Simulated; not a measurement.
# Unstable phonons of N₂

N₂ (space group P6₃/mmc, No. 194), a = 2.507 Å and c = 2.400 Å. The phonons were computed with LDA by linear response on a 6 × 6 × 4 mesh of wavevectors (a plane-wave cutoff of 420 eV and 18 × 18 × 20 k-points), at the computed lattice constants.

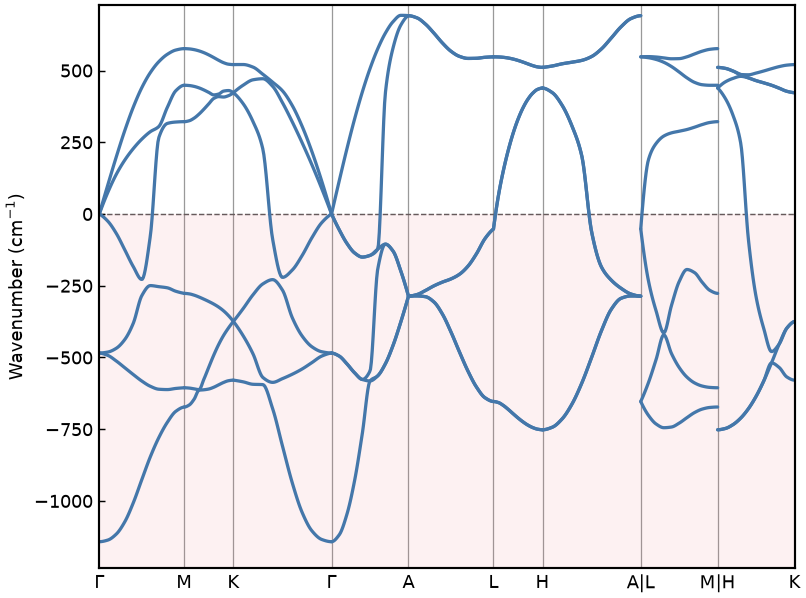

Imaginary frequencies are drawn below zero, as usual. Five branches dip below zero; the softest mode has 1142i cm⁻¹, at Γ. In the harmonic approximation the energy therefore falls when the atoms are displaced along that mode, so this structure of N₂ isn't a minimum of the energy with LDA. Interpolated over the whole Brillouin zone, roughly 49 % of the modes are imaginary. Vibrations at finite temperature, which this calculation leaves out, can still hold such a structure together.

Whether N₂ takes this structure at room conditions isn't tested here.

The run (DFPT phonons, LDA, N, 2 atoms, k-mesh 18×18×20, cutoff 420 eV, q-mesh 6×6×4) took 11 min on 4 threads of AMD EPYC 7R43 (Zen 3), shared host.
